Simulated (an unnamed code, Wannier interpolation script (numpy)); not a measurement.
# Strain and the Hall conductivities of LiPd, part 2 of 2

How sensitive is the Hall response of LiPd to the lattice?

unnamed code; LDA, plane waves, spinors with spin–orbit coupling; Wannier interpolation.

So far. Step 7 (Sums over the zone): On the meshes from coarse to fine the spin Hall component z:xy at 300 K reads 128, 128 and 128 (hbar/e) S/cm. The last step changes it by under 1 %, so at the Fermi energy the sum has settled for this model. Step 8 (SCF on spinors, the unnamed code): The run, held to time reversal, converged; its Fermi energy lies at 12.64 eV on this program's zero.

## 9. Overlaps and projections

Level of this step: LDA plane-wave DFT on spinors with spin-orbit coupling, PAW potentials; Wannier functions (unnamed code).

The Wannier step is made anew for this run.

Trial orbitals: Li 2s, Li 2p, Pd 5s, Pd 5p and Pd 4d (26 spinor functions). The windows are counted from the Fermi energy of the run before: outer to 46.4 eV above it, frozen to 3.0 eV.

The input, input.yaml:

```yaml
crystal:
  lattice:
    - [2.91622785, 0.0, 0.0]
    - [0.0, 2.91622785, 0.0]
    - [0.0, 0.0, 2.91622785]
  atoms:
    - { symbol: Li, position: [0.0, 0.0, 0.0] }
    - { symbol: Pd, position: [0.5, 0.5, 0.5] }
kpoints:
  mp_grid: { grid: [7, 7, 7] }
scf:
  occupations: { method: fermi_dirac, width: 0.05 }
  n_extra_bands: 17
  max_iter: 120
hamiltonian:
  xc: lda
magnetization:
  noncollinear: true
  spin_orbit: true
checkpoint:
  read: ck
output:
  wannier:
    kmesh: [5, 5, 5]
    projections:
      - { species: Li, l: s, shell: 2 }
      - { species: Li, l: p, shell: 2 }
      - { species: Pd, l: s, shell: 5 }
      - { species: Pd, l: p, shell: 5 }
      - { species: Pd, l: d, shell: 4 }
    seedname: w
    disentanglement:
      window: [6.94, 59.08]
      frozen_window: [6.94, 15.64]
      conv_tol: 1.0e-07
      mix: 0.5
    minimise: true
    conv_tol: 1.0e-05
    max_iter: 1500
    write_tb: true
```

Command:

```sh
$ dft run input.yaml --threads 4 --pin off --max-ram 9216MiB --backend cpu --events-out ev --progress --plain --runs-dir out
```

Numbers of over 12 decimals in the logs are rounded to 6 here.

Output:

```text
[...]
Crystal: 2 atoms, lattice volume = 24.801 Å³
Basis set: ecut = 420 eV, 461 PW (Γ)
Bands: 38, of which v1, the nominal top of the filled ones, is band 21 counted from 1 (20 counted from 0)
Symmetry: 48 space group operations + 48 with time reversal
[...]
k-points: 20 of 343
Projection manifold: j_resolved (fully-relativistic pseudo-atomic orbitals)
[...]
k-point 2: bands = [... 17 lower, 10.9999, 11.1397, 11.1397, 11.8965, 11.8965, 17.4918, 17.4918, 23.9169, ... 13 higher]
  k-point 19: bands = [... 17 lower, 12.3588, 12.3927, 12.3927, 17.2359, 17.2359, 19.2107, 19.2107, 19.4862, ... 13 higher]
Wannier search: line search 1 of at most 1500: gauge-dependent spread (as the search counts it) 11.3097332 Å², largest recent change 6.8e0 Å² and fall left 9.3e-2 Å² against conv_tol 1.0e-5 Å², 0 stops escaped
[key lines of the parts left out:]
SCF converged after 2 iterations
Magnetization: |M| = 0.0000 μB,  M = (+0.0000, +0.0000, +0.0000) μB
Free energy (F): -7048.979013 eV
Fermi energy:    12.640653 eV
```

Elapsed: 9.5 s, on 4 threads of Intel Xeon 6975P-C (Granite Rapids), shared host; peak memory 0.65 GiB.

Numbers from this step:

```yaml
gauge_invariant_spread: 17.60 Å²
total_spread: 22.30 Å²
line_searches_of_the_spread: 31
subspace_iterations: 111
mean_miss_of_frozen_states_between_mesh_points: 0.009789 eV
```

The run warns that some states missed the solver's threshold; the test on the path below shows whether that reached the model.

## 10. Berry-phase sums

The script again builds its own model from the overlaps and sums it.

The input, berry.in:

```
seed = w
model = projections
fermi_energy = 12.64064
temperature = 300
threads = 4
electrons = 11
meshes = 35 35 35  70 70 70  110 110 110
reduce_mesh = true
outer_window = 6.94 58.73
frozen_window = 6.94 15.64
subspace_iterations = 15
spread_steps = 150
start = atomic
l_leaves_out = 2 4  # p shells of the metals
broadening = 0.1
bands_file = bands.tsv
path = 0 0 0  0 0.5 0  0.5 0.5 0  0 0 0  0.5 0.5 0.5  0 0.5 0
check_window = 1.5
```

Command:

```sh
$ python berry.py berry.in
```

Output:

```text
Wannier interpolation of Berry-phase quantities

 bands 72, functions 26, k-points 125 (5 5 5), neighbours 6
 states in the outer window: 54 to 60; frozen: 10 to 14
 subspace: Omega_I = 17.6580 A^2 after 15 iterations; least singular value of the projections 2.56e-02; spread descent 45 steps; share on the trial orbitals 0.9837
 total spread 28.7304 A^2
   n      centre (A)                     spread (A^2)
   1    0.0000    0.0000    0.0000     1.2710
   2    0.0000    0.0000    0.0000     1.2710
   3    0.0000    0.0000    0.0000     1.0406
   4    0.0000    0.0000    0.0000     1.0406
   5    0.0000    0.0000    0.0000     1.0407
   6    0.0000    0.0000    0.0000     1.0407
[...]
sums are averaged over 96 operations of the point group (48 with time reversal)
 Fermi level of the model for 11 electrons at 300 K: 12.5925 eV (-48 meV from the typed one)

 bands on the path within 1.5 eV of the Fermi level: miss against the run's own, r.m.s. 29.4 meV, largest 104 meV (678 levels)
 model ready after 9 s

 anomalous Hall conductivity at the Fermi level (S/cm)
   mesh            T = 0: yz          zx          xy    |  T: yz          zx          xy       seconds   points summed
   35   35   35          0.0         0.0         0.0  |         0.0         0.0         0.0      14.0     42875
   70   70   70          0.0         0.0         0.0  |         0.0         0.0         0.0       5.0     15000
  110  110  110          0.0         0.0         0.0  |         0.0         0.0         0.0      14.8     45500
 mesh 35 35 35: spin Hall z:xy x:yz y:zx     118.2     118.2     118.2; orbital    -356.6    -356.6    -356.6; Nernst   0.000   0.000   0.000
 mesh 70 70 70: spin Hall z:xy x:yz y:zx     117.8     117.8     117.8; orbital    -356.4    -356.4    -356.4; Nernst   0.000   0.000   0.000
 mesh 110 110 110: spin Hall z:xy x:yz y:zx     117.5     117.5     117.5; orbital    -356.5    -356.5    -356.5; Nernst   0.000   0.000   0.000
 largest part removed by the averaging on the shifted mesh 35 35 35 (noise of model and mesh): ahc 0, shc 0, ohc 2

 at the Fermi level, T = 300 K: states below 11.000, density of states 0.818 /eV a cell
[...]
plasma energies xx yy zz (eV):    7.363    7.363    7.363
[...]
spin Hall conductivity ((hbar/e) S/cm); rows current, columns field
   x         0.0        0.0        0.0
             0.0        0.0      117.5
             0.0     -117.5        0.0
   y         0.0        0.0     -117.5
             0.0        0.0        0.0
           117.5        0.0        0.0
   z         0.0      117.5        0.0
          -117.5        0.0        0.0
             0.0        0.0        0.0
 orbital (atom-centred) Hall conductivity ((hbar/e) S/cm); rows current, columns field
   x         0.0        0.0        0.0
             0.0        0.0     -356.5
             0.0      356.5        0.0
   y         0.0        0.0      356.5
             0.0        0.0        0.0
          -356.5        0.0        0.0
   z         0.0     -356.5        0.0
           356.5        0.0        0.0
             0.0        0.0        0.0
[...]
done after 43 s
```

Run time: 43 s. Hardware: 4 threads; peak memory 0.38 GiB; 2.5 min of CPU time.

Counting electrons on the dense mesh moves the Fermi energy by -48 meV from the typed one; the mesh and smearing of the self-consistent run and the miss of the model all enter. All sums of the script use the moved value.

The model follows the run's bands within 1.5 eV of the Fermi energy to 29 meV r.m.s. and 104 meV at worst, inside the 50 and 400 meV that were set as limits.

On the meshes from coarse to fine the spin Hall component z:xy at 300 K reads 118, 118 and 118 (hbar/e) S/cm. The last step changes it by under 1 %, so at the Fermi energy the sum has settled for this model.

## 11. The runs together

```tsv
run	spin Hall conductivity ((hbar/e) S/cm)	miss along the path near the Fermi energy, r.m.s. (eV)	core-minutes
unstrained	129	0.0303	3.3
axial strain +0.080	128	0.0452	2.9
volume strain -0.060	118	0.0294	3.6
```

The runs together, line z:xy. Table of spin Hall conductivity, z:xy by shift of the Fermi energy, zero at the neutral filling; values in (hbar/e) S/cm:

```tsv
shift of the Fermi energy (eV)	unstrained	axial strain +0.080	volume strain -0.060
-1.4	1035	1529	988
-1.2	716	926	378
-1.0	342	394	299
-0.8	330	316	279
-0.6	177	112	141
-0.4	124	89.5	110
-0.2	114	123	103
0.0	129	128	118
0.2	123	125	120
0.4	112	113	109
0.6	103	103	100
0.8	96	101	91.6
1.0	87.8	97.4	80.1
1.2	67.5	101	51.8
1.4	8.80	113	-45.3
```

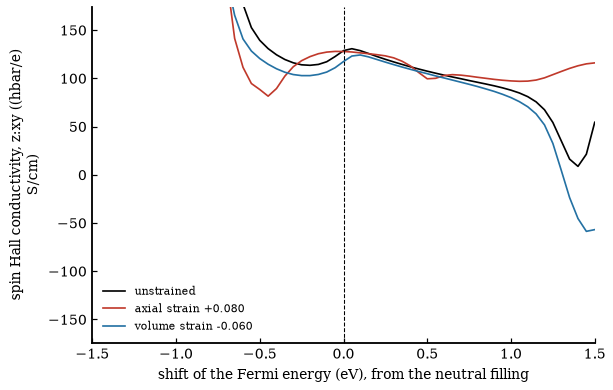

Spin Hall conductivity, z:xy, plotted against shift of the Fermi energy.

The three components z:xy, x:yz and y:zx, in (ħ/e) S/cm:

```tsv
run	z:xy	x:yz	y:zx
unstrained	129	129	129
axial strain +0.080	128	146	148
volume strain -0.060	118	118	118
```

## 12. What came out

* spin Hall conductivity z:xy, unstrained: 129 (hbar/e) S/cm
* spin Hall conductivity z:xy, axial strain +0.080: 128 (hbar/e) S/cm
* spin Hall conductivity z:xy, volume strain -0.060: 118 (hbar/e) S/cm

**Reading.** The component that moves most, y:zx, spans 118 to 148 (ħ/e) S/cm over the 3 runs whose values stand, and z:xy spans 118 to 129. Atoms moved with the cell and were not relaxed. The key l_leaves_out is set in some of the runs alone, so the orbital Hall values in their logs rest on different operators. Some of the Wannier steps also ran the program's own minimisation, which adds to their cost and isn't used in the sums. Axial strain changes the main axis by the stated share at fixed volume. Only the intrinsic part is computed; wherever there are carriers, scattering adds side-jump and skew parts of either sign.

[Logs and program files are shortened in this print: banners, set-up blocks, solver, clock and traceback lines can be left out without a mark of their own.]

[Logs are printed without paths, hosts, clocks, repeated set-up lines and the standing remarks that a program may print on its own settings, such as how far it seeks lower states.]

[Hosts, paths, dates, database ids (printed as entryN), source tags and the programs' standing remarks are cut or masked in the printed files.]

[Where a cell is said to come from a database of computed structures, the database is the Materials Project.]

[Lattice constants of own cells that a recipe calls measured were typed without a cited source.]
